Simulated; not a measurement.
# The vacancy V_C (C site 1) in SiC (F-43m) at charge +1, part 2 of 2

Aim: the structure, spin and electronic states of V_C (C site 1) in SiC (F-43m) with charge +1. The model is a cell of 64 host atoms with 1 C taken out.

Plane-wave PAW DFT, PBE; relaxation and single points of a defect supercell at fixed charge in a uniform background.

So far: Set-up; Relaxation, PBE.

### Step 3. Single point on the relaxed structure

Level of this step: plane-wave PAW DFT, PBE; single point of a charged defect supercell on the structure relaxed with PBE.

Defect states can disperse in a cell of this size, so the energy is taken again at a 2×2×2 shifted mesh, on the relaxed structure. This run also reports how far each state near the gap is spread, and the spin density at the nuclei.

The sampling is now a 2×2×2 shifted mesh.

Input file qp1_M1.point/input.yaml:

```yaml
crystal:
  checkpoint: "../qp1_M1.relax_smeared.run"
  host: checkpoint
total_charge: 1
basis:
  ecutwfc: 420
  xc_grid: 2
hamiltonian:
  xc: pbe
kpoints:
  mp_grid: { grid: [2, 2, 2], shift: [0.5, 0.5, 0.5] }
magnetization:
  spin_polarized: true
  initial_magnetization: 1
  spin_locking: { lock_magnetization: hard }
scf:
  occupations: { method: fermi_dirac, width: 0.01 }
  max_iter: 60
output:
  forces: true
  eigenvalues: true
  charged_corrections:
    epsilon: 7.0
    static_epsilon: 10.39
    defect_position: [0.375, 0.375, 0.375]
  eigenstates: { localisation: true }
  populations: true
  efg: {}
checkpoint:
  read: "../qp1_M1.relax_smeared.run"
  write: "../qp1_M1.point.run"
  compress: false
  write_wavefunctions: false
  write_every: 100000
```

Started as:

```console
$ dft run input.yaml --threads 4 --pin off --max-ram 9420MiB --backend cpu --events-out ev --progress --plain --runs-dir out
```

Numbers of over 12 decimals in the logs are rounded to 6 here.

What it wrote:

```text
[...]
crystal.checkpoint: the structure is that of <dir>, a `relax` run, at its step 8: its result, under pbe at a charge of 1 e; 63 atoms read, 0 with a starting moment; crystal.structure_sha256 for this input is
[...]
Crystal: 63 atoms, lattice volume = 672.097 Å³
Basis set: ecut = 420 eV, 13205 PW (Γ), exchange–correlation on 120×120×120 points (8 copies of the dense FFT grid, shifted against one another)
Bands: 189, of which v1, the nominal top of the filled ones, is band 126 counted from 1 (125 counted from 0)
Symmetry: 1 space group operations
[...]
k-points: 4 of 8 (time reversal used)
[...]
Stability of the state it starts from, as read at its close in the collinear treatment: not read negative (Ritz values of 1 − χ₀K, real part plus size of imaginary part, from 0.90 to 1.5, by its mixing steps under no symmetry); [...]
Starting moments: Σ|m| = 1 μB on 63 of 63 sites; this step starts from the density that it was given
[...]
iter 1 solved again at ethr=2.57e-4 eV; its pass at ethr=3.10e-3 eV (dr2=6.46e-1 eV) is discarded
[...]
SCF iter   9: F=-28144.361928 eV  HF=-28144.361928 eV  |F-HF|=2.44e-10  |Δ(HF+E_count)|=   1.11e-8  Δρ=1.79e-7 (↑1.67e-7 ↓1.79e-7)  dr2=8.25e-10  dr2_m=4.28e-11  M=1.000 μB ∫|m|=1.061 μB  ethr=2.99e-12  ⟨swp⟩=3.0  Hψ=3296  notcnv=0
SCF 1 converged in 9 iterations: F = -28144.361928 eV  dr2 = 8.25e-10
[...]
SCF converged after 9 iterations
[...]
Magnetization: 1.0000 μB (126.0000 up, 125.0000 down)
Absolute magnetization: 1.0618 μB (∫|ρ↑−ρ↓|, with the PAW one-centre terms)
[...]
Per-site moments (μB) at R_I (Å): [(0.000588546, 0.779065), (0.00140522, 0.777467), (0.00150547, 0.777213), [... 60 left out ...]
Free energy (F): -28144.361928 eV
[...]
Internal energy: -28144.361928 eV  (E = F + TS)
E sigma→0 (E₀):  -28144.361928 eV
Fermi energy:    11.017853 (↑ 11.113249, ↓ 9.979681) eV
[...]
--- Forces (eV/Å), atoms counted from 1 ---
  atom   1  Si     0.30739333     0.30653723     0.09629895
  atom   2  Si     0.48032534    -0.23940332    -0.11582652
  [... 2 atoms left out ...]
  atom   5  C     -0.29797341     0.04108665     0.20604090
  [... 1 atom left out ...]
  atom   7  C      0.04474821    -0.29603981     0.20366046
  [... 3 atoms left out ...]
  atom  11  Si     0.28055612    -0.28071709    -0.47435539
  [... 1 atom left out ...]
  atom  13  C     -0.23091845     0.23098334     0.03847238
  atom  14  C     -0.04302252     0.29752330     0.20703948
  [... 3 atoms left out ...]
  atom  18  Si     0.28200177     0.28164958     0.47335825
  [... 1 atom left out ...]
  atom  20  C     -0.29627535    -0.04259316    -0.20630162
  [... 12 atoms left out ...]
  atom  33  Si    -0.27836681     0.27962251    -0.47190068
  [... 2 atoms left out ...]
  atom  36  C      0.29419491    -0.04309513     0.20319583
  [... 19 atoms left out ...]
  atom  56  Si    -0.28309912    -0.28249571     0.47499002
  [... 7 atoms left out ...]
  max |Σ_I F_I| component: 1.03e-7 eV/Å
--- PAW observables at the nuclei: V_zz in 10²¹ V/m², potentials from the cell's mean, atoms counted from 1 ---
  [... 8 lines on atoms farther from the defect left out ...]
  atom   5  C  V_zz =    +0.538630   η = 0.4847   by run symmetry: allowed
            electrostatic potential = -418.059091 V   contact ρ = 867.082120 e/Å³   contact ρ_s (e/Å³): all electrons +0.046158, valence +0.047361
  [... 2 lines on atoms farther from the defect left out ...]
  atom   7  C  V_zz =    +0.539540   η = 0.4832   by run symmetry: allowed
[...]
atom  11  Si V_zz =    +6.702320   η = 0.0110   by run symmetry: allowed
[...]
atom  13  C  V_zz =    +0.554036   η = 0.5702   by run symmetry: allowed
[...]
atom  14  C  V_zz =    +0.539100   η = 0.4844   by run symmetry: allowed
[...]
atom  18  Si V_zz =    +6.702135   η = 0.0101   by run symmetry: allowed
[...]
atom  20  C  V_zz =    +0.539251   η = 0.4861   by run symmetry: allowed
[...]
atom  33  Si V_zz =    +6.689294   η = 0.0107   by run symmetry: allowed
[...]
atom  36  C  V_zz =    +0.539393   η = 0.4831   by run symmetry: allowed
[...]
atom  56  Si V_zz =    +6.713786   η = 0.0102   by run symmetry: allowed
[...]
--- Charged-cell corrections in eV (Makov–Payne, q = +1.000 e, ε = 7.000 of the electrons, 10.390 with the ions) ---
[...]
E_corr1          = +0.333159  (monopole, q²α_M/2εL)
  F Makov-Payne    = n/a  (the rows are of the electrons' constant alone; dft place-levels tells what screens the charge)
[...]
--- Band table (eV; the first three rows and the last of 8) ---
[...]
[... further k-points left out ...]
--- Löwdin populations: 63 sites ---
  site symbol       q [e]    m [muB]
     0     Si      2.9411     0.0044
     1     Si      2.9333     0.0056
  [... 2 atoms left out ...]
     4      C      4.9428     0.0040
  [... 1 atom left out ...]
     6      C      4.9428     0.0040
  [... 3 atoms left out ...]
    10     Si      3.1558     0.1373
  [... 1 atom left out ...]
    12      C      4.9343     0.0053
    13      C      4.9428     0.0040
  [... 3 atoms left out ...]
    17     Si      3.1558     0.1374
  [... 1 atom left out ...]
    19      C      4.9428     0.0040
  [... 12 atoms left out ...]
    32     Si      3.1563     0.1373
  [... 2 atoms left out ...]
    35      C      4.9427     0.0040
  [... 19 atoms left out ...]
    55     Si      3.1553     0.1374
  [... 7 atoms left out ...]
  spilling = 0.009719 (of n_electrons = 251.000000)
```

Elapsed: 63 s, on 4 threads of Arm Neoverse V2, shared host; peak memory 2.8 GiB; 4.1 min of CPU time.

Under PBE at a 2×2×2 shifted mesh the largest force component on this structure is 0.48 eV/Å, so it isn't at rest in these settings.

From eigenstates.tsv, first k-point; energies on the run's zero. The participation number counts the atoms that a state is spread over, of 63; bands count from 0.

```
spin  band  energy (eV)  occupation  participation  largest share on  share
down   119        8.395        1.00           33.3               C63   0.08
down   120        8.396        1.00           30.6               C63   0.09
down   121        8.538        1.00           43.0               C47   0.04
down   122        8.806        1.00           42.9               C23   0.04
down   123        8.808        1.00           41.6                C6   0.04
down   124        8.846        1.00           20.0              Si33   0.10
down   125       11.113        0.00           14.7              Si56   0.22
down   126       11.388        0.00           53.2              Si18   0.06
down   127       11.484        0.00           49.1              Si33   0.06
down   128       11.791        0.00           14.2              Si18   0.21
down   129       11.824        0.00           14.3              Si11   0.17
  up   120        8.386        1.00           30.2               C63   0.10
  up   121        8.533        1.00           43.0               C47   0.04
  up   122        8.708        1.00           22.7              Si33   0.09
  up   123        8.797        1.00           42.3               C23   0.05
  up   124        8.799        1.00           41.4                C6   0.04
  up   125       10.923        1.00           12.3              Si56   0.25
  up   126       11.304        0.00           35.3              Si18   0.11
  up   127       11.389        0.00           26.0              Si11   0.11
  up   128       11.605        0.00           19.5              Si18   0.18
  up   129       11.672        0.00           25.4              Si33   0.12
  up   130       11.747        0.00           44.6              Si56   0.08
```

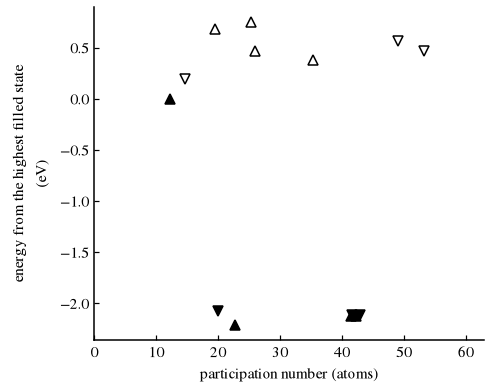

States next to the filling edge at the first k-point: energy against spread. Filled marks are occupied, open marks empty; triangles up and down are the spins.

Under PBE at the first k-point of a 2×2×2 shifted mesh, the highest filled state is spin up, spread over 12 of 63 atoms, and the lowest empty one, 0.19 eV above it, is spin down, spread over 15 of 63 atoms.

Valence electrons by atom (Löwdin), nearest atoms first, with the excess over far atoms of the same element, which can also hold differences between inequivalent host sites (the log counts sites from 0):

```csv
atom,distance from the centre (Å),electrons,excess
Si11,2.03,3.156,0.210
Si33,2.03,3.156,0.210
Si18,2.03,3.156,0.210
Si56,2.03,3.155,0.209
C5,3.09,4.943,-0.020
C14,3.09,4.943,-0.020
C13,3.09,4.934,-0.028
C7,3.09,4.943,-0.020
```

The atoms' spheres hold 0.23 of the 1 μB, none over 0.03 μB.

Contact couplings A = (2/3) μ0 ge μB gN μN ρs / (2S h), for each element's most abundant magnetic isotope:

```csv
atom,isotope,distance from the centre (Å),contact spin density (e/Å³),A (MHz)
Si33,29Si,2.03,0.737,-97.1
Si18,29Si,2.03,0.736,-96.9
Si11,29Si,2.03,0.735,-96.9
Si56,29Si,2.03,0.734,-96.7
C31,13C,6.19,0.301,50.2
C55,13C,6.19,0.301,50.2
C47,13C,6.19,0.285,47.5
C63,13C,7.58,0.101,16.8
Si59,29Si,4.79,0.119,-15.6
Si57,29Si,4.79,0.119,-15.6
```

From the caveats of place-levels on the PBE run of this state at a 2×2×2 shifted mesh, each cut to its opening words:

- charge +1 (1 μB): how wide its charge is, is not read beside other atoms or cores, and a band state would take no correction
- charge +1 (1 μB): the host's ions (past the first shell or, of a walk that freed a part, those that it held) aren't shown at rest: they stand up to 0.030 Å off their sites, 0.95 [...]

### Step 4. Outcome

| Item | Value |
| --- | --- |
| charge | +1 |
| total moment | 1.00 μB, locked in the input |
| energy gained in the first finished relaxation of this state as set up | 2.52 eV, from the randomly displaced start |
| largest displacement from the ideal sites | 0.14 Å |
| atoms nearest to the centre | Si 2.03, Si 2.03, Si 2.03, Si 2.03, C 3.09, C 3.09, C 3.09, C 3.09, C 3.09, C 3.09, C 3.09, C 3.09, C 3.09, C 3.09 Å |
| correction by place-levels, image charge and alignment (PBE) | 0.01 eV |
| highest filled state at the first k-point | spin up, spread over 12 of 63 atoms |
| lowest empty state at the first k-point | 0.19 eV above it, spin down, spread over 15 of 63 atoms |

What this shows: At charge +1 the cell relaxes by 2.52 eV from its start (a figure that depends in part on that start) in its first finished relaxation; after the last one (PBE) atoms stand up to 0.14 Å from the ideal sites; at the first k-point the highest filled state is spread over 12 of 63 atoms and the lowest empty one lies 0.19 eV above it. place-levels (PBE) holds charge +1 at 1 μB, and puts (+1/0) at 1.53 eV (with band filling) above the valence top, with a gap of 1.37 eV. The energy fell by 2.519 eV from the randomly displaced start; against the sites as typed, Si56 ends farthest off, by 0.14 Å, once the mean shift is taken out. Against a neutral run at the same places, place-levels reads the difference in charge as wide (2.34 Å where it is widest against the cell, wide from 1.52 Å); the carrier so read can be that of either run. Keep in mind: the images are only 8.8 Å apart; PBE makes the gap too small and tends to spread out bound carriers; force components of up to 0.48 eV/Å remain in a run at the final settings.

[Logs are printed without paths, hosts, clocks, repeated set-up lines and the standing remarks that a program may print on its own settings, such as how far it seeks lower states.]

[Hosts, paths, dates, database ids (printed as entryN), source tags and the programs' standing remarks are cut or masked in the printed files.]

[A defect's name tells the site on which it was built; relaxed atoms can leave that site.]

[For some hosts the program warned that the k-mesh of the response run may be too coarse for force constants and the static dielectric constant; such warnings are not shown here.]
